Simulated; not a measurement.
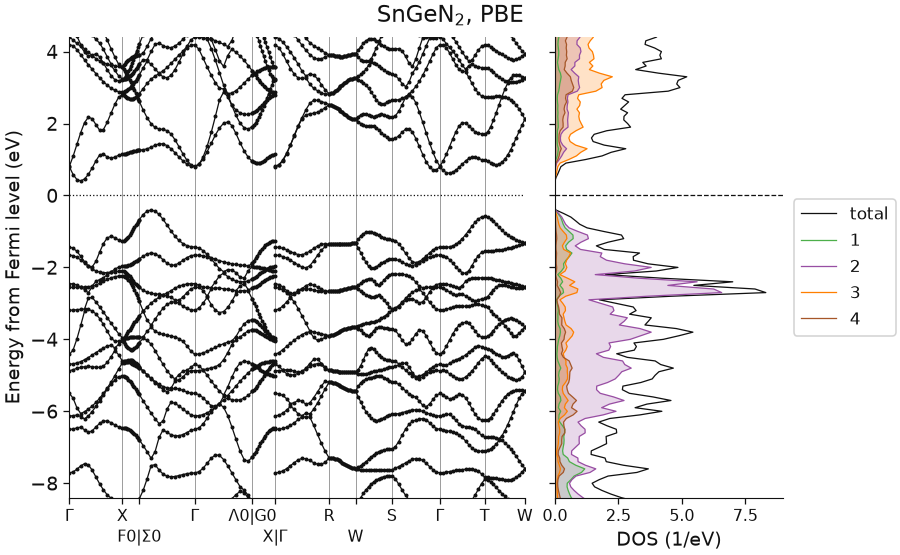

Band structure and density of states. Energies are counted from the Fermi level. The partial curves are projected on Löwdin-orthogonalised atomic shells.

System: SnGeN$_{2}$, space group Ima2, 8 atoms in the cell; a = 5.48 Å, b = 5.48 Å, c = 5.48 Å, α = 117.25°, β = 89.11°, γ = 123.90°.

Level of theory: DFT PBE, scalar-relativistic, plane waves, PAW, no spin polarisation, 8×8×8 k mesh, 420 eV cutoff.

The numbered curves are projections. Which is which? The candidates: Ge 4p, N 2p, Sn 5p, Sn 5s.

1 is Sn 5s; 2 is N 2p; 3 is Sn 5p; 4 is Ge 4p.

Is there a gap? Give its size, its kind and where the band edges lie.

The bands leave a gap. The gap along this path is 0.81 eV and indirect, from the valence-band top between Σ0 and Γ to the conduction-band bottom between Γ and X; the smallest direct gap is 1.55 eV, at T.

The PBE single point behind this (8 atoms in its input) needed 5.8 min (wall time) on one thread of Intel Xeon at 2.7 GHz, with a peak memory of 1.2 GiB. The host was shared, and the program was a development build.
